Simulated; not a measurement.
# BGeC (doublet): PBE, BLYP, r2SCAN, B97M-V, PBE0, B3LYP, wB97M-V, B2PLYP over vertical spin and charge gaps, def2-QZVPP

Aim: run BGeC (doublet) with these functionals over vertical spin and charge gaps, and hold them against the top wave-function level at the same points.

Program: an electronic-structure code, Gaussian basis. Level of theory: def2-QZVPP, all electrons in the functionals, frozen cores in the correlation of double hybrids and RPA. These are calculated values, not measurements.

To be run: PBE, BLYP, r2SCAN, B97M-V, PBE0, B3LYP, wB97M-V, B2PLYP, at charge 0, doublet; charge 0, quartet; charge 1, singlet; charge 1, triplet (not every functional at every point).

8 further runs of the same task are left out: 1 that didn't finish, 7 set aside as unsound or not needed.

## (1) What is computed

The geometry is a PBE0/def2-TZVP stationary point (not a proven minimum). No spin-orbit coupling is included. The filled d shell of Ge may be among the frozen orbitals whatever the setting's name suggests.

3 atoms, charge 0, spin multiplicity 2.

Atoms are counted from 1 here; the program's logs count them from 0.

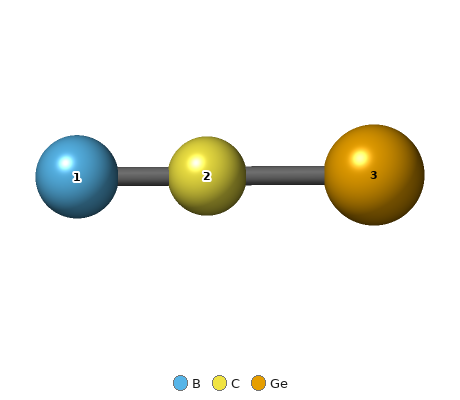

The geometry (boron blue, carbon yellow, germanium amber); atoms are numbered from 1 in the order of the file.

No dispersion term is added; B97M-V, wB97M-V hold VV10 nonlocal correlation. B3LYP takes the VWN-RPA correlation.

The geometry shown and the zero of energy belong to the point charge 0, doublet. The yardstick, RCCSD(T), and other wave-function levels (R restricted, U unrestricted, valence and pair active spaces) come from earlier runs.

## (2) PBE, charge 0, doublet

Input file in.yaml:

```yaml
crystal:
  periodic: [false, false, false]
  atoms:
    - {symbol: B, position_ang: [0.000000, 0.000000, 1.498600]}
    - {symbol: C, position_ang: [0.000000, 0.000000, 0.129600]}
    - {symbol: Ge, position_ang: [0.000000, 0.000000, -1.628200]}
basis:
  gaussian: {orbitals: "def2-QZVPP.json"}
magnetization: {spin_polarized: true, initial_magnetization: 1}
hamiltonian: {xc: {name: PBE}}
output: {orbitals: {seedname: orbitals}}
```

On the command line:

```
> dft run in.yaml --threads 1 --pin off --events-out ev --progress --plain --max-ram 2393MiB
```

Log:

```text
Functional definition: PBE
  name "PBE"
  cite "Perdew, Burke & Ernzerhof, Phys. Rev. Lett. 77, 3865 (1996) doi:10.1103/PhysRevLett.77.3865"
  parent pbe
  parameter kappa = 0.804
  parameter beta = 0.06672455060314922
  exchange = pbe_x(kappa = kappa, mu = beta*pi^2/3)
  correlation = pbe_c(beta = beta)
861 factors; their error is unknown
mean field evaluation 1: about -58198.2733 eV, gradient 6.4e1 eV
mean field evaluation 2: about -58077.3463 eV, gradient 1.2e2 eV
mean field evaluation 4: about -58193.9897 eV, gradient 4.5e1 eV
mean field evaluation 8: about -58217.7220 eV, gradient 2.1e-1 eV
mean field -58217.72251455 eV, -2139.4618410202 hartree, gradient 2.9e-5 eV, S^2 0.776265; 0 other end points of the search recorded, 0 dependent functions left out
reference -58217.72255013 eV, -2139.4618423276 hartree; 22, 21 occupied and 181, 182 virtual orbitals, 861 factors
Total energy: -58217.72255013 eV, -2139.4618423276 hartree
```

Wall time 7 s (1 thread of Arm Neoverse V2, shared host); peak memory 0.37 GiB.

From the report: ⟨S²⟩ of the determinant 0.776 (pure doublet: 0.75).

## (3) PBE, charge 1, singlet

Edit in.yaml of step 2 so:

```diff
@@ -8,3 +8,4 @@
   gaussian: {orbitals: "def2-QZVPP.json"}
-magnetization: {spin_polarized: true, initial_magnetization: 1}
+total_charge: 1
+magnetization: {spin_polarized: true, initial_magnetization: 0}
 hamiltonian: {xc: {name: PBE}}
```

The command is unchanged.

Log (excerpt; [...] marks lines left out):

```text
Functional definition: PBE
  name "PBE"
  cite "Perdew, Burke & Ernzerhof, Phys. Rev. Lett. 77, 3865 (1996) doi:10.1103/PhysRevLett.77.3865"
  parent pbe
[...]
861 factors; their error is unknown
[...]
mean field -58208.18399462 eV, -2139.1113068780 hartree, gradient 5.5e-6 eV, S^2 0.760413; 22 other end points of the search recorded, 0 dependent functions left out
reference -58208.18403493 eV, -2139.1113083594 hartree; 21, 21 occupied and 182, 182 virtual orbitals, 861 factors
Total energy: -58208.18403493 eV, -2139.1113083594 hartree
```

It took 72 s on 1 thread of Arm Neoverse V2, shared host; peak memory 0.54 GiB.

From the report: ⟨S²⟩ of the determinant 0.760 (pure singlet: 0.00). The determinant of PBE (⟨S²⟩ 0.76) is far from a pure spin state, so its energy mixes those of several spin states; that is harmless only where they are near-degenerate.

From charge 0, doublet: +920.3 kJ/mol.

## (4) PBE, charge 1, triplet

Edit in.yaml of step 3 so:

```diff
@@ -9,3 +9,3 @@
 total_charge: 1
-magnetization: {spin_polarized: true, initial_magnetization: 0}
+magnetization: {spin_polarized: true, initial_magnetization: 2}
 hamiltonian: {xc: {name: PBE}}
```

The command is unchanged.

Log:

```text
Functional definition: PBE
  name "PBE"
  cite "Perdew, Burke & Ernzerhof, Phys. Rev. Lett. 77, 3865 (1996) doi:10.1103/PhysRevLett.77.3865"
  parent pbe
  parameter kappa = 0.804
  parameter beta = 0.06672455060314922
  exchange = pbe_x(kappa = kappa, mu = beta*pi^2/3)
  correlation = pbe_c(beta = beta)
861 factors; their error is unknown
mean field evaluation 1: about -58170.6794 eV, gradient 8.7e1 eV
mean field evaluation 2: about -57965.9274 eV, gradient 1.5e2 eV
mean field evaluation 4: about -58187.1804 eV, gradient 4.3e1 eV
mean field evaluation 8: about -58208.2550 eV, gradient 2.6e0 eV
mean field evaluation 16: about -58208.2903 eV, gradient 1.6e-3 eV
mean field evaluation 32: about -58208.1161 eV, gradient 5.2e0 eV
mean field evaluation 64: about -58208.2903 eV, gradient 3.2e-3 eV
mean field -58208.29026865 eV, -2139.1152123768 hartree, gradient 1.7e-5 eV, S^2 2.011468; 6 other end points of the search recorded, 0 dependent functions left out
reference -58208.29030998 eV, -2139.1152138954 hartree; 22, 20 occupied and 181, 183 virtual orbitals, 861 factors
Total energy: -58208.29030998 eV, -2139.1152138954 hartree
```

It took 26 s on 1 thread of Arm Neoverse V2, shared host; peak memory 0.41 GiB.

From the report: ⟨S²⟩ of the determinant 2.011 (pure triplet: 2.00).

From charge 0, doublet: +910.1 kJ/mol.

## (5) BLYP, charge 0, doublet

Input file in.yaml:

```yaml
crystal:
  periodic: [false, false, false]
  atoms:
    - {symbol: B, position_ang: [0.000000, 0.000000, 1.498600]}
    - {symbol: C, position_ang: [0.000000, 0.000000, 0.129600]}
    - {symbol: Ge, position_ang: [0.000000, 0.000000, -1.628200]}
basis:
  gaussian: {orbitals: "def2-QZVPP.json"}
magnetization: {spin_polarized: true, initial_magnetization: 1}
hamiltonian: {xc: {name: BLYP}}
```

Launched as before.

Log:

```text
Functional definition: BLYP
  name "BLYP"
  cite "Becke, Phys. Rev. A 38, 3098 (1988) doi:10.1103/PhysRevA.38.3098"
  cite "Lee, Yang & Parr, Phys. Rev. B 37, 785 (1988) doi:10.1103/PhysRevB.37.785"
  parameter beta = 0.0042
  parameter a = 0.04918
  parameter b = 0.132
  parameter c = 0.2533
  parameter d = 0.349
  exchange = b88_x(beta = beta)
  correlation = lyp_c(a = a, b = b, c = c, d = d)
861 factors; their error is unknown
mean field evaluation 1: about -58209.1173 eV, gradient 6.7e1 eV
mean field evaluation 2: about -58077.6053 eV, gradient 1.3e2 eV
mean field evaluation 4: about -58204.5229 eV, gradient 4.7e1 eV
mean field evaluation 8: about -58230.0659 eV, gradient 4.1e-3 eV
mean field evaluation 16: about -58227.8812 eV, gradient 1.7e0 eV
mean field evaluation 32: about -58229.4208 eV, gradient 9.0e0 eV
mean field -58230.05650039 eV, -2139.9151066395 hartree, gradient 1.1e-5 eV, S^2 0.764009; 3 other end points of the search recorded, 0 dependent functions left out
reference -58230.05676442 eV, -2139.9151163424 hartree; 22, 21 occupied and 181, 182 virtual orbitals, 861 factors
Total energy: -58230.05676442 eV, -2139.9151163424 hartree
```

Run time: 17 s. Hardware: 1 thread of Arm Neoverse V2, shared host; peak memory 0.4 GiB.

From the report: ⟨S²⟩ of the determinant 0.764 (pure doublet: 0.75).

## (6) BLYP, charge 1, singlet

Edit in.yaml of step 5 so:

```diff
@@ -8,3 +8,4 @@
   gaussian: {orbitals: "def2-QZVPP.json"}
-magnetization: {spin_polarized: true, initial_magnetization: 1}
+total_charge: 1
+magnetization: {spin_polarized: true, initial_magnetization: 0}
 hamiltonian: {xc: {name: BLYP}}
```

Same command.

Log (excerpt; [...] marks lines left out):

```text
Functional definition: BLYP
  name "BLYP"
  cite "Becke, Phys. Rev. A 38, 3098 (1988) doi:10.1103/PhysRevA.38.3098"
  cite "Lee, Yang & Parr, Phys. Rev. B 37, 785 (1988) doi:10.1103/PhysRevB.37.785"
[...]
861 factors; their error is unknown
[...]
mean field -58220.68806523 eV, -2139.5708229975 hartree, gradient 5.0e-6 eV, S^2 0.780980; 22 other end points of the search recorded, 0 dependent functions left out
reference -58220.68834830 eV, -2139.5708334001 hartree; 21, 21 occupied and 182, 182 virtual orbitals, 861 factors
Total energy: -58220.68834830 eV, -2139.5708334001 hartree
```

It took 90 s on 1 thread of Arm Neoverse V2, shared host; peak memory 0.53 GiB.

From the report: ⟨S²⟩ of the determinant 0.781 (pure singlet: 0.00). The determinant of BLYP (⟨S²⟩ 0.78) is far from a pure spin state, so its energy mixes those of several spin states; that is harmless only where they are near-degenerate.

From charge 0, doublet: +903.9 kJ/mol.

## (7) BLYP, charge 1, triplet

Edit in.yaml of step 6 so:

```diff
@@ -9,3 +9,3 @@
 total_charge: 1
-magnetization: {spin_polarized: true, initial_magnetization: 0}
+magnetization: {spin_polarized: true, initial_magnetization: 2}
 hamiltonian: {xc: {name: BLYP}}
```

Same command.

Log (excerpt; [...] marks lines left out):

```text
Functional definition: BLYP
  name "BLYP"
  cite "Becke, Phys. Rev. A 38, 3098 (1988) doi:10.1103/PhysRevA.38.3098"
  cite "Lee, Yang & Parr, Phys. Rev. B 37, 785 (1988) doi:10.1103/PhysRevB.37.785"
[...]
861 factors; their error is unknown
[...]
mean field -58220.76608858 eV, -2139.5736903026 hartree, gradient 5.6e-5 eV, S^2 2.007029; 6 other end points of the search recorded, 0 dependent functions left out
reference -58220.76637278 eV, -2139.5737007469 hartree; 22, 20 occupied and 181, 183 virtual orbitals, 861 factors
Total energy: -58220.76637278 eV, -2139.5737007469 hartree
```

It took 23 s on 1 thread of Arm Neoverse V2, shared host; peak memory 0.41 GiB.

From the report: ⟨S²⟩ of the determinant 2.007 (pure triplet: 2.00).

From charge 0, doublet: +896.4 kJ/mol.

## (8) r2SCAN, charge 0, doublet

Edit in.yaml of step 7 so:

```diff
@@ -8,4 +8,3 @@
   gaussian: {orbitals: "def2-QZVPP.json"}
-total_charge: 1
-magnetization: {spin_polarized: true, initial_magnetization: 2}
-hamiltonian: {xc: {name: BLYP}}
+magnetization: {spin_polarized: true, initial_magnetization: 1}
+hamiltonian: {xc: {name: r2SCAN}}
```

The command is unchanged.

Log:

```text
Functional definition: r2SCAN
  name "r2SCAN"
  cite "Furness, Kaplan, Ning, Perdew & Sun, J. Phys. Chem. Lett. 11, 8208 (2020) doi:10.1021/acs.jpclett.0c02405"
  cite "Furness, Kaplan, Ning, Perdew & Sun, J. Phys. Chem. Lett. 11, 9248 (2020) doi:10.1021/acs.jpclett.0c03077"
  parent r2scan
  parameter k0 = 0.174
  parameter k1 = 0.065
  parameter a1 = 4.9479
  exchange = r2scan_x(k0 = k0, k1 = k1, a1 = a1)
  correlation = r2scan_c
861 factors; their error is unknown
mean field evaluation 1: about -58210.8798 eV, gradient 5.8e1 eV
mean field evaluation 2: about -58119.5564 eV, gradient 1.1e2 eV
mean field evaluation 4: about -58222.3636 eV, gradient 2.5e1 eV
mean field evaluation 8: about -58227.1902 eV, gradient 2.1e-1 eV
mean field evaluation 16: about -58227.1877 eV, gradient 3.2e-3 eV
mean field -58227.18767252 eV, -2139.8096791596 hartree, gradient 5.3e-5 eV, S^2 0.804182; 2 other end points of the search recorded, 0 dependent functions left out
reference -58227.18768875 eV, -2139.8096797562 hartree; 22, 21 occupied and 181, 182 virtual orbitals, 861 factors
Total energy: -58227.18768875 eV, -2139.8096797562 hartree
```

Wall time 17 s (1 thread of Arm Neoverse V2, shared host); peak memory 0.28 GiB.

From the report: ⟨S²⟩ of the determinant 0.804 (pure doublet: 0.75).

## (9) r2SCAN, charge 1, singlet

Edit in.yaml of step 8 so:

```diff
@@ -8,3 +8,4 @@
   gaussian: {orbitals: "def2-QZVPP.json"}
-magnetization: {spin_polarized: true, initial_magnetization: 1}
+total_charge: 1
+magnetization: {spin_polarized: true, initial_magnetization: 0}
 hamiltonian: {xc: {name: r2SCAN}}
```

The command is unchanged.

Log (excerpt; [...] marks lines left out):

```text
Functional definition: r2SCAN
  name "r2SCAN"
  cite "Furness, Kaplan, Ning, Perdew & Sun, J. Phys. Chem. Lett. 11, 8208 (2020) doi:10.1021/acs.jpclett.0c02405"
  cite "Furness, Kaplan, Ning, Perdew & Sun, J. Phys. Chem. Lett. 11, 9248 (2020) doi:10.1021/acs.jpclett.0c03077"
  parent r2scan
[...]
861 factors; their error is unknown
[...]
mean field -58217.70893097 eV, -2139.4613418326 hartree, gradient 1.2e-6 eV, S^2 1.024279; 17 other end points of the search recorded, 0 dependent functions left out
reference -58217.70894689 eV, -2139.4613424177 hartree; 21, 21 occupied and 182, 182 virtual orbitals, 861 factors
Total energy: -58217.70894689 eV, -2139.4613424177 hartree
```

It took 2.4 min on 1 thread of Arm Neoverse V2, shared host; peak memory 0.6 GiB.

From the report: ⟨S²⟩ of the determinant 1.024 (pure singlet: 0.00). The determinant of r2SCAN (⟨S²⟩ 1.02) is far from a pure spin state, so its energy mixes those of several spin states; that is harmless only where they are near-degenerate.

From charge 0, doublet: +914.6 kJ/mol.

## (10) r2SCAN, charge 1, triplet

Edit in.yaml of step 9 so:

```diff
@@ -9,3 +9,3 @@
 total_charge: 1
-magnetization: {spin_polarized: true, initial_magnetization: 0}
+magnetization: {spin_polarized: true, initial_magnetization: 2}
 hamiltonian: {xc: {name: r2SCAN}}
```

Launched as before.

Log (excerpt; [...] marks lines left out):

```text
Functional definition: r2SCAN
  name "r2SCAN"
  cite "Furness, Kaplan, Ning, Perdew & Sun, J. Phys. Chem. Lett. 11, 8208 (2020) doi:10.1021/acs.jpclett.0c02405"
  cite "Furness, Kaplan, Ning, Perdew & Sun, J. Phys. Chem. Lett. 11, 9248 (2020) doi:10.1021/acs.jpclett.0c03077"
  parent r2scan
[...]
861 factors; their error is unknown
[...]
mean field -58217.86992600 eV, -2139.4672582909 hartree, gradient 1.8e-5 eV, S^2 2.019564; 6 other end points of the search recorded, 0 dependent functions left out
reference -58217.86994197 eV, -2139.4672588778 hartree; 22, 20 occupied and 181, 183 virtual orbitals, 861 factors
Total energy: -58217.86994197 eV, -2139.4672588778 hartree
```

Run time: 46 s. Hardware: 1 thread of Arm Neoverse V2, shared host; peak memory 0.47 GiB.

From the report: ⟨S²⟩ of the determinant 2.020 (pure triplet: 2.00).

From charge 0, doublet: +899.0 kJ/mol.

## (11) B97M-V, charge 0, doublet

Edit in.yaml of step 10 so:

```diff
@@ -8,4 +8,3 @@
   gaussian: {orbitals: "def2-QZVPP.json"}
-total_charge: 1
-magnetization: {spin_polarized: true, initial_magnetization: 2}
-hamiltonian: {xc: {name: r2SCAN}}
+magnetization: {spin_polarized: true, initial_magnetization: 1}
+hamiltonian: {xc: {name: B97M-V}}
```

Launched as before.

Log (excerpt; [...] marks lines left out):

```text
Functional definition: B97M-V
  name "B97M-V"
  cite "Mardirossian & Head-Gordon, J. Chem. Phys. 142, 074111 (2015) doi:10.1063/1.4907719"
  cite "Becke, J. Chem. Phys. 107, 8554 (1997) doi:10.1063/1.475007"
  cite "Vydrov & Van Voorhis, J. Chem. Phys. 133, 244103 (2010) doi:10.1063/1.3521275"
  # Of w^i u^j: cxij and so on, Table III.
[...]
  gx(w, u) = cx00 + cx01*u + cx02*u^2 + (cx10 + cx11*u)*w
  gss(w, u) = css00 + css02*u^2 + css10*w + (css32*w^3 + css42*w^4)*u^2
  gos(w, u) = cos00 + cos01*u + cos03*u^3 + cos10*w + cos32*w^3*u^2
[...]
      + integral(e_c_pw_mod_opposite_spin*gos(b97_w_opposite, b97_u_opposite)) + vv10(b, c)
861 factors; their error is unknown
[...]
mean field -58218.14299714 eV, -2139.4772934704 hartree, gradient 1.6e-5 eV, S^2 0.789935; 0 other end points of the search recorded, 0 dependent functions left out
reference -58218.14304919 eV, -2139.4772953830 hartree; 22, 21 occupied and 181, 182 virtual orbitals, 861 factors
Total energy: -58218.14304919 eV, -2139.4772953830 hartree
```

It took 22 s on 1 thread of Arm Neoverse V2, shared host; peak memory 0.34 GiB.

From the report: ⟨S²⟩ of the determinant 0.790 (pure doublet: 0.75).

## (12) B97M-V, charge 1, singlet

Edit in.yaml of step 11 so:

```diff
@@ -8,3 +8,4 @@
   gaussian: {orbitals: "def2-QZVPP.json"}
-magnetization: {spin_polarized: true, initial_magnetization: 1}
+total_charge: 1
+magnetization: {spin_polarized: true, initial_magnetization: 0}
 hamiltonian: {xc: {name: B97M-V}}
```

Launched as before.

Log (excerpt; [...] marks lines left out):

```text
Functional definition: B97M-V
  name "B97M-V"
  cite "Mardirossian & Head-Gordon, J. Chem. Phys. 142, 074111 (2015) doi:10.1063/1.4907719"
  cite "Becke, J. Chem. Phys. 107, 8554 (1997) doi:10.1063/1.475007"
  cite "Vydrov & Van Voorhis, J. Chem. Phys. 133, 244103 (2010) doi:10.1063/1.3521275"
  # Of w^i u^j: cxij and so on, Table III.
[...]
  gx(w, u) = cx00 + cx01*u + cx02*u^2 + (cx10 + cx11*u)*w
  gss(w, u) = css00 + css02*u^2 + css10*w + (css32*w^3 + css42*w^4)*u^2
  gos(w, u) = cos00 + cos01*u + cos03*u^3 + cos10*w + cos32*w^3*u^2
[...]
      + integral(e_c_pw_mod_opposite_spin*gos(b97_w_opposite, b97_u_opposite)) + vv10(b, c)
861 factors; their error is unknown
[...]
mean field -58208.73136202 eV, -2139.1314222592 hartree, gradient 2.3e-6 eV, S^2 1.015865; 20 other end points of the search recorded, 0 dependent functions left out
reference -58208.73142020 eV, -2139.1314243969 hartree; 21, 21 occupied and 182, 182 virtual orbitals, 861 factors
Total energy: -58208.73142020 eV, -2139.1314243969 hartree
```

It took 5 min on 1 thread of Arm Neoverse V2, shared host; peak memory 0.68 GiB.

From the report: ⟨S²⟩ of the determinant 1.016 (pure singlet: 0.00). The determinant of B97M-V (⟨S²⟩ 1.02) is far from a pure spin state, so its energy mixes those of several spin states; that is harmless only where they are near-degenerate.

From charge 0, doublet: +908.1 kJ/mol.

## (13) B97M-V, charge 1, triplet

Edit in.yaml of step 12 so:

```diff
@@ -9,3 +9,3 @@
 total_charge: 1
-magnetization: {spin_polarized: true, initial_magnetization: 0}
+magnetization: {spin_polarized: true, initial_magnetization: 2}
 hamiltonian: {xc: {name: B97M-V}}
```

Same command.

Log (excerpt; [...] marks lines left out):

```text
Functional definition: B97M-V
  name "B97M-V"
  cite "Mardirossian & Head-Gordon, J. Chem. Phys. 142, 074111 (2015) doi:10.1063/1.4907719"
  cite "Becke, J. Chem. Phys. 107, 8554 (1997) doi:10.1063/1.475007"
  cite "Vydrov & Van Voorhis, J. Chem. Phys. 133, 244103 (2010) doi:10.1063/1.3521275"
  # Of w^i u^j: cxij and so on, Table III.
[...]
  gx(w, u) = cx00 + cx01*u + cx02*u^2 + (cx10 + cx11*u)*w
  gss(w, u) = css00 + css02*u^2 + css10*w + (css32*w^3 + css42*w^4)*u^2
  gos(w, u) = cos00 + cos01*u + cos03*u^3 + cos10*w + cos32*w^3*u^2
[...]
      + integral(e_c_pw_mod_opposite_spin*gos(b97_w_opposite, b97_u_opposite)) + vv10(b, c)
861 factors; their error is unknown
[...]
mean field -58208.94424909 eV, -2139.1392457146 hartree, gradient 3.9e-5 eV, S^2 2.016490; 7 other end points of the search recorded, 0 dependent functions left out
reference -58208.94430775 eV, -2139.1392478702 hartree; 22, 20 occupied and 181, 183 virtual orbitals, 861 factors
Total energy: -58208.94430775 eV, -2139.1392478702 hartree
```

Run time: 81 s. Hardware: 1 thread of Arm Neoverse V2, shared host; peak memory 0.52 GiB.

From the report: ⟨S²⟩ of the determinant 2.016 (pure triplet: 2.00).

From charge 0, doublet: +887.5 kJ/mol.

## (14) PBE0, charge 0, doublet

Edit in.yaml of step 13 so:

```diff
@@ -8,4 +8,4 @@
   gaussian: {orbitals: "def2-QZVPP.json"}
-total_charge: 1
-magnetization: {spin_polarized: true, initial_magnetization: 2}
-hamiltonian: {xc: {name: B97M-V}}
+magnetization: {spin_polarized: true, initial_magnetization: 1}
+hamiltonian: {xc: {name: PBE0}}
+output: {orbitals: {seedname: orbitals}}
```

The command is unchanged.

Log:

```text
Functional definition: PBE0
  name "PBE0"
  cite "Adamo & Barone, J. Chem. Phys. 110, 6158 (1999) doi:10.1063/1.478522"
  cite "Perdew, Burke & Ernzerhof, Phys. Rev. Lett. 77, 3865 (1996) doi:10.1103/PhysRevLett.77.3865"
  parent pbe
  parameter a = 0.25
  parameter kappa = 0.804
  parameter beta = 0.06672455060314922
  exchange = (1 - a)*pbe_x(kappa = kappa, mu = beta*pi^2/3) + a*exact_x
  correlation = pbe_c(beta = beta)
908 factors; their error is unknown
mean field evaluation 1: about -58204.9478 eV, gradient 5.3e1 eV
mean field evaluation 2: about -58133.4055 eV, gradient 9.9e1 eV
mean field evaluation 4: about -58216.8395 eV, gradient 1.8e1 eV
mean field evaluation 8: about -58218.8196 eV, gradient 2.0e-1 eV
mean field evaluation 16: about -58218.9660 eV, gradient 3.9e-3 eV
mean field -58218.96595748 eV, -2139.5075367048 hartree, gradient 2.8e-5 eV, S^2 0.792278; 0 other end points of the search recorded, 0 dependent functions left out
reference -58218.96598411 eV, -2139.5075376835 hartree; 22, 21 occupied and 181, 182 virtual orbitals, 908 factors
Total energy: -58218.96598411 eV, -2139.5075376835 hartree
```

Wall time 9 s (1 thread of Arm Neoverse V2, shared host); peak memory 0.45 GiB.

From the report: ⟨S²⟩ of the determinant 0.792 (pure doublet: 0.75).

## (15) PBE0, charge 1, singlet

Edit in.yaml of step 14 so:

```diff
@@ -8,3 +8,4 @@
   gaussian: {orbitals: "def2-QZVPP.json"}
-magnetization: {spin_polarized: true, initial_magnetization: 1}
+total_charge: 1
+magnetization: {spin_polarized: true, initial_magnetization: 0}
 hamiltonian: {xc: {name: PBE0}}
```

The command is unchanged.

Log (excerpt; [...] marks lines left out):

```text
Functional definition: PBE0
  name "PBE0"
  cite "Adamo & Barone, J. Chem. Phys. 110, 6158 (1999) doi:10.1063/1.478522"
  cite "Perdew, Burke & Ernzerhof, Phys. Rev. Lett. 77, 3865 (1996) doi:10.1103/PhysRevLett.77.3865"
  parent pbe
[...]
908 factors; their error is unknown
[...]
mean field -58209.59621679 eV, -2139.1632050855 hartree, gradient 7.4e-6 eV, S^2 1.016552; 9 other end points of the search recorded, 0 dependent functions left out
reference -58209.59624762 eV, -2139.1632062187 hartree; 21, 21 occupied and 182, 182 virtual orbitals, 908 factors
Total energy: -58209.59624762 eV, -2139.1632062187 hartree
```

Run time: 59 s. Hardware: 1 thread of Arm Neoverse V2, shared host; peak memory 0.69 GiB.

From the report: ⟨S²⟩ of the determinant 1.017 (pure singlet: 0.00). The determinant of PBE0 (⟨S²⟩ 1.02) is far from a pure spin state, so its energy mixes those of several spin states; that is harmless only where they are near-degenerate.

From charge 0, doublet: +904.0 kJ/mol.

[end of part 1 of 2]
